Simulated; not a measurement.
Dielectric-response calculation, with input and output: HfO2

- system: HfO2 (P2₁/c, 12 atoms in the cell)
- method: DFT PBE, scalar-relativistic, plane waves, PAW, no spin polarisation

The structure derives from an entry of the Crystallography Open Database. Figures and captions count atoms from 1; the log counts them from 0 in places.

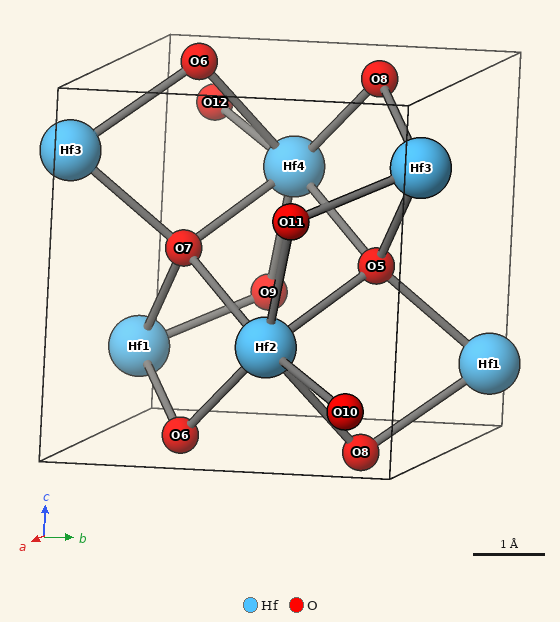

Figure 1. The structure as given in the input (ball-and-stick view of the cell of the calculation, seen slightly off an axis; atoms are numbered from 1 in the order of the input). Near neighbours in the crystal (not all of them lie inside the picture): Hf has 7 O at 2.05 to 2.24 Å; O has 4 Hf at 2.14 to 2.24 Å; O has 3 Hf at 2.05 to 2.15 Å.

## Key numbers

| quantity | value |
| --- | --- |
| outcome | converged |
| space group (tolerance 0.01 Å) | P2₁/c (14) |
| electrons treated | 152 |
| free energy | −67446.6670 eV |
| Fermi energy | 14.142 eV |
| gap on the k-point mesh | 4.06 eV |
| largest force (length of the vector) | 0.008 eV/Å |
| ε∞ (xx, yy, zz) | 4.96, 5.00, 4.67 |
| Born charges (mean of the diagonal) | all 4 Hf atoms (5.16 e); O9, O10, O11, O12 (−2.60 e); O5, O6, O7, O8 (−2.56 e) |
| hardware | 4 threads of Intel Xeon @ 2.50GHz (Skylake/Cascade Lake), 189 GiB of memory available, shared host |
| wall time | 6 min (CPU time 15 min) |
| peak memory | 1.9 GiB |

## Remarks

Spin–orbit coupling is left out, which matters for Hf.

## Input file
```yaml
crystal:
  lattice:
    - [5.1082823989, 0.0, -0.0017284793]
    - [0.0, 5.2006746656, 0.0]
    - [-0.8587935632, 0.0, 5.2090349756]
  atoms:
    - { symbol: Hf, position: [0.2769076586, 0.0421746118, 0.2082314319] }
    - { symbol: Hf, position: [0.7230923414, 0.5421746118, 0.2917685681] }
    - { symbol: Hf, position: [0.7230923414, 0.9578253882, 0.7917685681] }
    - { symbol: Hf, position: [0.2769076586, 0.4578253882, 0.7082314319] }
    - { symbol: O, position: [0.4461825098, 0.7587179021, 0.4805235108] }
    - { symbol: O, position: [0.5538174902, 0.2587179021, 0.0194764892] }
    - { symbol: O, position: [0.5538174902, 0.2412820979, 0.5194764892] }
    - { symbol: O, position: [0.4461825098, 0.7412820979, 0.9805235108] }
    - { symbol: O, position: [0.0733756806, 0.3407882906, 0.3375133677] }
    - { symbol: O, position: [0.9266243194, 0.8407882906, 0.1624866323] }
    - { symbol: O, position: [0.9266243194, 0.6592117094, 0.6624866323] }
    - { symbol: O, position: [0.0733756806, 0.1592117094, 0.8375133677] }
basis:
  ecutwfc: 420
  ecutrho_ratio: 4
kpoints:
  mp_grid: { grid: [4, 4, 4] }
hamiltonian:
  xc: pbe
scf:
  occupations: { method: fixed }
output:
  forces: true
  stress: false
  eigenvalues: true
dielectric:
  field_mesh: kpoints
```

Command:
```bash
dft run input.yaml --threads 4 --pin off --max-ram 10240MiB --backend cpu --events-out ev --progress --plain --runs-dir out
```

## Log
```
Engine: dft, x86_64-unknown-linux-gnu
Pseudopotentials: kind: paw
Pseudopotential: Hf, paw, valence charge 26, recommended cutoff 420 eV (normal), Hf.paw
Pseudopotential: O, paw, valence charge 6, recommended cutoff 420 eV (normal), O.paw
Functional definition: PBE
  parameter kappa = 0.804
  parameter beta = 0.06672455060314922
  exchange = pbe_x(kappa = kappa, mu = beta*pi^2/3)
  correlation = pbe_c(beta = beta)
Crystal: 12 atoms, lattice volume = 138.378 Å³
Basis set: ecut = 420 eV, 2707 PW (Γ), exchange–correlation on 72×72×72 points (8 copies of the dense FFT grid, shifted against one another)
Bands: 92, of which v1, the nominal top of the filled ones, is band 76 counted from 1 (75 counted from 0)
Symmetry: 4 space group operations
k-points: 36 of 64 (irreducible under 1 space group operation, time reversal used)
Non-local potential: Hf, projectors of the file, l = 0: 3, l = 1: 2, l = 2: 2, l = 3: 3
Non-local potential: O, projectors of the file, l = 0: 2, l = 1: 2, l = 2: 1
PAW form: soft (Blöchl's): semilocal exchange-correlation on the pseudo side does not see the compensation charge
PAW one-centre angular grid: Hf, 590 points (default); XC on 64 Gauss nodes
PAW one-centre angular grid: O, 110 points (default); XC on 64 Gauss nodes
Initial density: superposition of atomic densities (neutral atoms: chi_scale 0, normalization atom), corrected by the library's trained network
Initial wavefunctions: pseudopotential atomic-orbital guess
Functional: x = pbe(κ = 0.804, μ = 0.2195149727645171), c = pbe(β = 0.06672455060314922)
SCF iter   1: F=—  HF=-67446.664854 eV  |F-HF|=—  |Δ(HF+E_count)|=         —  Δρ=2.93e-3  dr2=4.72e-3  ethr=1.77e-3  ⟨swp⟩=4.4  Hψ=9173  notcnv=0  defer=425
preconditioner: auto → Resta (q_TF=auto, 2.771 Å⁻¹)  ε∞=5.3  [insulator: Δε(μ)=4.066 eV  Ē_g=18.204 eV  n_scr=52 (ndim 8)  ℏωp=37.9 eV  f_vac=0.073  ε∞_Penn≈5.3]
SCF iter   2: F=—  HF=-67446.666172 eV  |F-HF|=—  |Δ(HF+E_count)|=   1.32e-3  Δρ=1.50e-3  dr2=1.10e-3  ethr=3.11e-6  ⟨swp⟩=2.0  Hψ=6353  notcnv=0  defer=504
SCF iter   3: F=—  HF=-67446.666948 eV  |F-HF|=—  |Δ(HF+E_count)|=   7.76e-4  Δρ=5.25e-4  dr2=2.61e-4  ethr=7.24e-7  ⟨swp⟩=2.0  Hψ=5182  notcnv=0  defer=504
SCF iter   4: F=—  HF=-67446.667021 eV  |F-HF|=—  |Δ(HF+E_count)|=   7.26e-5  Δρ=1.11e-4  dr2=1.50e-5  ethr=1.71e-7  ⟨swp⟩=2.0  Hψ=5110  notcnv=0  defer=364
SCF iter   5: F=—  HF=-67446.667034 eV  |F-HF|=—  |Δ(HF+E_count)|=   1.36e-5  Δρ=4.76e-5  dr2=3.26e-6  ethr=9.87e-9  ⟨swp⟩=2.3  Hψ=5289  notcnv=0  defer=362
SCF iter   6: F=—  HF=-67446.667032 eV  |F-HF|=—  |Δ(HF+E_count)|=   2.05e-6  Δρ=1.97e-5  dr2=4.45e-7  ethr=2.14e-9  ⟨swp⟩=2.0  Hψ=5110  notcnv=0  defer=362
SCF iter   7: F=—  HF=-67446.667032 eV  |F-HF|=—  |Δ(HF+E_count)|=   6.12e-8  Δρ=6.47e-6  dr2=5.95e-8  ethr=2.93e-10  ⟨swp⟩=2.0  Hψ=5389  notcnv=0  defer=362
SCF iter   8: F=—  HF=-67446.667032 eV  |F-HF|=—  |Δ(HF+E_count)|=   8.02e-8  Δρ=1.88e-6  dr2=5.45e-9  ethr=3.92e-11  ⟨swp⟩=2.0  Hψ=5179  notcnv=0  defer=362
SCF iter   9: F=—  HF=-67446.667032 eV  |F-HF|=—  |Δ(HF+E_count)|=   1.35e-9  Δρ=1.06e-6  dr2=1.70e-9  ethr=3.58e-12  ⟨swp⟩=2.0  Hψ=5687  notcnv=0  defer=362
SCF iter  10: F=—  HF=-67446.667032 eV  |F-HF|=—  |Δ(HF+E_count)|=  3.20e-10  Δρ=3.18e-7  dr2=1.92e-10  ethr=1.12e-12  ⟨swp⟩=2.0  Hψ=5669  notcnv=0  defer=362
SCF iter  11: F=-67446.667032 eV  HF=-67446.667032 eV  |F-HF|=0.00e0  |Δ(HF+E_count)|=  1.46e-10  Δρ=1.05e-7  dr2=1.77e-11  ethr=1.00e-12  ⟨swp⟩=11.7  Hψ=16312  notcnv=0
SCF 1 converged in 11 iterations: F = -67446.667032 eV  dr2 = 1.77e-11
  greatest PAW one-centre occupation: 0.999 electrons in one spin orbital (limit 2), on the Hf atom at site 3 (counted from 0), in its partial waves of l = 0
```

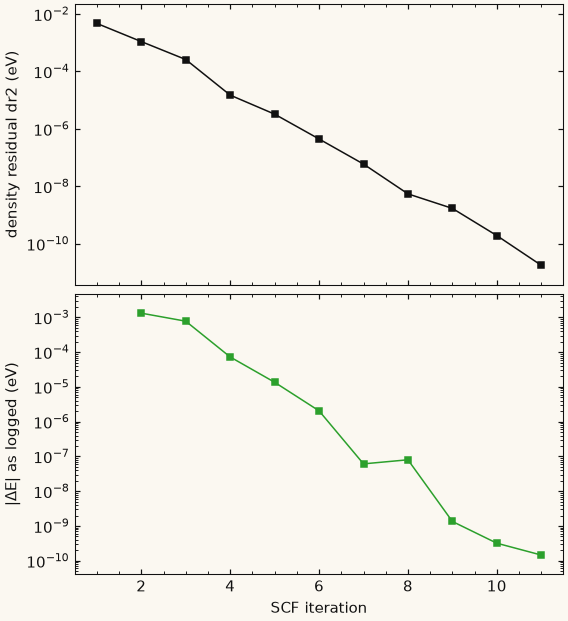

Figure 2. Convergence of the self-consistent field: density residual dr2 and size of the energy change against the SCF iteration. The residual falls at every step.

```
NSCF: frozen V_eff on 2 k-points
DFPT response loops at Γ: preconditioner auto → Resta (q_TF=auto, 2.771 Å⁻¹)  ε∞=3.8 (no band partly filled); β = 1.00, the filter's whole step (`scf.mixing.beta` (0.50) is not read by the response loops at its default; to damp them type it under 1.00, their step now; it binds the ground state too); Broyden in place of MSR1
SCF converged after 11 iterations
Free energy (F): -67446.667032 eV
Harris-Foulkes:  -67446.667032 eV  (|F-HF|=0.00e0)
Internal energy: -67446.667032 eV  (E = F + TS)
E sigma→0 (E₀):  -67446.667032 eV
Fermi energy:    14.142446 eV
--- Per-component energies (eV) ---
  E_band       = 11.211411
  E_kinetic    = 3090.878309
  E_local      = -24568.172088  (includes V_loc(G=0)·N_el)
  E_nonlocal   = -4587.326584
  E_hartree    = 11241.809551
  E_xc         = -1791.894415
  E_vxc        = -1820.174206  (∫ρ·V_xc dr)
  E_paw        = -28974.622597  (= ΣΔE_a)
  E_vpaw       = 5412.367352  (= ΣTr[D̂ρ^β])
  E_aug_tail   = 0.019876  (compensation charges beyond the density's cutoff)
  E_ewald      = -21857.359085
  E_smearing   = -0.000000  (= −TS)
  E_closure    = 0.000000  (closes the sum)
  Σ components = -67446.667032   (vs F -67446.667032, Δ=0.00e0)
--- Forces (eV/Å), atoms counted from 1 ---
  atom   1  Hf    -0.00398459    -0.00581235    -0.00198746
  atom   2  Hf     0.00398459    -0.00581235     0.00198746
  atom   3  Hf     0.00398459     0.00581235     0.00198746
  atom   4  Hf    -0.00398459     0.00581235    -0.00198746
  atom   5  O      0.00095062    -0.00471211     0.00000304
  atom   6  O     -0.00095062    -0.00471211    -0.00000304
  atom   7  O     -0.00095062     0.00471211    -0.00000304
  atom   8  O      0.00095062     0.00471211     0.00000304
  atom   9  O     -0.00522378     0.00512723     0.00305255
  atom  10  O      0.00522378     0.00512723    -0.00305255
  atom  11  O      0.00522378    -0.00512723    -0.00305255
  atom  12  O     -0.00522378    -0.00512723     0.00305255
  max |Σ_I F_I| component: 1.73e-18 eV/Å
--- Band table (eV; the first three rows and the last of 36) ---
  k-point 0: bands = ["-46.2030", "-46.1831", "-46.1798", "-46.1790", "-15.2976", "-15.2674", "-15.2443", "-15.0498", "-14.9900", "-14.9511", "-14.9252", "-14.8878", "-14.8567", "-14.8525", "-14.7983", "-14.7469", "-3.9490", "-2.6382", "-2.4615", "-2.4592", "-1.9638", "-1.9421", "-1.8079", "-1.7172", "3.9126", "3.9234", "3.9254", "3.9259", "3.9339", "3.9348", "3.9406", "3.9449", "3.9456", "3.9457", "3.9488", "3.9514", "3.9516", "3.9523", "3.9590", "3.9611", "3.9666", "3.9680", "3.9684", "3.9730", "3.9742", "3.9827", "3.9861", "3.9938", "4.0013", "4.0159", "4.0245", "4.0544", "8.7153", "8.7877", "9.3449", "9.5468", "9.6235", "9.9868", "10.7832", "11.0338", "11.1607", "11.3402", "11.4209", "11.6418", "12.0801", "12.2451", "12.2924", "12.3061", "12.4986", "13.0260", "13.0466", "13.1220", "13.5588", "13.6807", "13.9610", "14.1424", "18.6287", "19.3059", "19.3960", "19.6805", "19.8462", "20.0861", "20.3820", "20.6510", "20.6764", "20.8749", "21.4141", "21.5691", "21.8530", "22.1371", "22.4298", "22.8923"]
  k-point 1: bands = ["-46.1999", "-46.1854", "-46.1799", "-46.1797", "-15.2589", "-15.2165", "-15.2073", "-15.0881", "-15.0351", "-14.9273", "-14.9265", "-14.9104", "-14.8614", "-14.8417", "-14.8079", "-14.8026", "-3.7130", "-2.5861", "-2.5801", "-2.4548", "-2.0566", "-1.9377", "-1.8986", "-1.7486", "3.9115", "3.9178", "3.9258", "3.9284", "3.9296", "3.9353", "3.9422", "3.9431", "3.9459", "3.9483", "3.9485", "3.9502", "3.9523", "3.9550", "3.9582", "3.9610", "3.9641", "3.9673", "3.9689", "3.9720", "3.9787", "3.9788", "3.9917", "3.9944", "4.0044", "4.0140", "4.0208", "4.0418", "8.8750", "9.1047", "9.6030", "9.7176", "9.8860", "10.1505", "10.5120", "10.8392", "10.8484", "11.3131", "11.5645", "11.6440", "11.8365", "12.1333", "12.2078", "12.3609", "12.6234", "12.7112", "12.8544", "13.1711", "13.3192", "13.6044", "13.7899", "13.9696", "18.7311", "19.0996", "19.2972", "19.6837", "20.1086", "20.1548", "20.6585", "20.8505", "21.0131", "21.0289", "21.2391", "21.6026", "22.0335", "22.3021", "22.3155", "22.9615"]
  k-point 2: bands = ["-46.1925", "-46.1925", "-46.1800", "-46.1800", "-15.1646", "-15.1646", "-15.1515", "-15.1515", "-15.0433", "-15.0433", "-14.8900", "-14.8900", "-14.8734", "-14.8734", "-14.8270", "-14.8270", "-3.1353", "-3.1353", "-2.4739", "-2.4739", "-2.0260", "-2.0260", "-1.8706", "-1.8706", "3.9113", "3.9113", "3.9287", "3.9287", "3.9332", "3.9332", "3.9419", "3.9419", "3.9439", "3.9439", "3.9492", "3.9492", "3.9553", "3.9553", "3.9587", "3.9587", "3.9646", "3.9646", "3.9686", "3.9686", "3.9837", "3.9837", "4.0017", "4.0017", "4.0099", "4.0099", "4.0165", "4.0165", "9.3410", "9.3410", "9.9073", "9.9073", "10.0700", "10.0700", "10.6342", "10.6342", "10.9674", "10.9674", "11.3868", "11.3868", "11.7575", "11.7575", "12.2035", "12.2035", "12.5620", "12.5620", "13.2073", "13.2073", "13.2664", "13.2664", "13.6914", "13.6914", "18.8899", "18.8899", "19.3934", "19.3934", "20.2848", "20.2848", "20.8872", "20.8872", "21.0800", "21.0800", "21.8025", "21.8025", "22.1068", "22.1068", "22.8448", "22.8448"]
  k-point 35: bands = ["-46.1890", "-46.1890", "-46.1834", "-46.1834", "-15.2774", "-15.2774", "-15.2481", "-15.2481", "-14.9176", "-14.9176", "-14.8565", "-14.8565", "-14.8533", "-14.8533", "-14.7904", "-14.7904", "-3.0691", "-3.0691", "-2.7431", "-2.7431", "-1.8645", "-1.8645", "-1.8148", "-1.8148", "3.9203", "3.9203", "3.9279", "3.9279", "3.9360", "3.9360", "3.9367", "3.9367", "3.9524", "3.9524", "3.9526", "3.9526", "3.9567", "3.9567", "3.9602", "3.9602", "3.9639", "3.9639", "3.9642", "3.9642", "3.9759", "3.9759", "3.9891", "3.9891", "4.0026", "4.0026", "4.0193", "4.0193", "9.6278", "9.6278", "9.8623", "9.8623", "10.2344", "10.2344", "10.6033", "10.6033", "11.3063", "11.3063", "11.3970", "11.3970", "11.8572", "11.8572", "11.8689", "11.8689", "12.5882", "12.5882", "12.9711", "12.9711", "13.0611", "13.0611", "13.4288", "13.4288", "18.7893", "18.7893", "19.4544", "19.4544", "19.7850", "19.7850", "20.2610", "20.2610", "21.2183", "21.2183", "21.2495", "21.2495", "22.3766", "22.3766", "23.2147", "23.2147"]
--- Dielectric response (ions clamped): 3 representative field directions + reference, on 36 of 64 k-points (Σ response iterations 35) ---
  k mesh reduced under 1 symmetry operation, with k and −k counted as one. Each operation leaves every solved perturbation unchanged. A smaller set is not considered because the run solves the response to a homogeneous field
  ε∞ (high-frequency dielectric tensor):
        4.959251    -0.000000     0.150971
       -0.000000     5.004964     0.000000
        0.150971     0.000000     4.668556
  Born effective charges Z* (e; rows j = field, columns β = displacement):
    site 0:
         5.33848   -0.39991    0.23224
        -0.12720    5.36474    0.15654
         0.24018    0.36288    4.77227
    site 1:
         5.33848    0.39991    0.23224
         0.12720    5.36474   -0.15654
         0.24018   -0.36288    4.77227
    site 2:
         5.33848   -0.39991    0.23224
        -0.12720    5.36474    0.15654
         0.24018    0.36288    4.77227
    site 3:
         5.33848    0.39991    0.23224
         0.12720    5.36474   -0.15654
         0.24018   -0.36288    4.77227
    site 4:
        -2.37829    0.11463   -0.00658
         0.17372   -2.75429    0.36670
        -0.05182    0.43521   -2.54106
    site 5:
        -2.37829   -0.11463   -0.00658
        -0.17372   -2.75429   -0.36670
        -0.05182   -0.43521   -2.54106
    site 6:
        -2.37829    0.11463   -0.00658
         0.17372   -2.75429    0.36670
        -0.05182    0.43521   -2.54106
    site 7:
        -2.37829   -0.11463   -0.00658
        -0.17372   -2.75429   -0.36670
        -0.05182   -0.43521   -2.54106
    site 8:
        -2.96019    1.06504   -0.22566
         1.30474   -2.61045   -0.65691
        -0.18836   -0.64664   -2.23121
    site 9:
        -2.96019   -1.06504   -0.22566
        -1.30474   -2.61045    0.65691
        -0.18836    0.64664   -2.23121
    site 10:
        -2.96019    1.06504   -0.22566
         1.30474   -2.61045   -0.65691
        -0.18836   -0.64664   -2.23121
    site 11:
        -2.96019   -1.06504   -0.22566
        -1.30474   -2.61045    0.65691
        -0.18836    0.64664   -2.23121
  Z* charge neutrality: 2.064e-5 e pre-enforcement
  k-mesh period / interband length: 20.8 Å / 1.36 Å = 15.29 at k = (0.0000, 0.0000, 0.0000), direct gap 4.486 eV — 14 or more, which is no proof of convergence
```

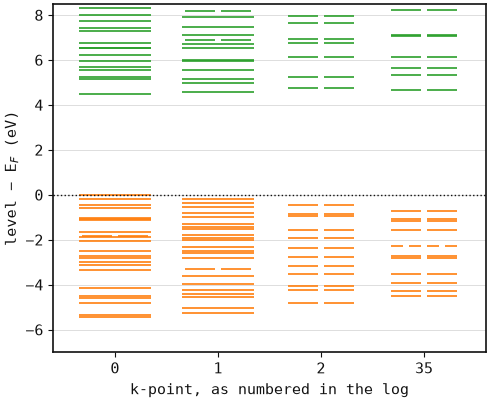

Figure 3. Kohn–Sham levels near the Fermi level (dotted) at the few k-points that the log prints; levels within 0.02 eV of each other stand side by side. Among these points the highest filled and lowest empty levels are 4.49 eV apart; the gap on the full mesh, 4.06 eV, has an edge at a point that isn't printed.
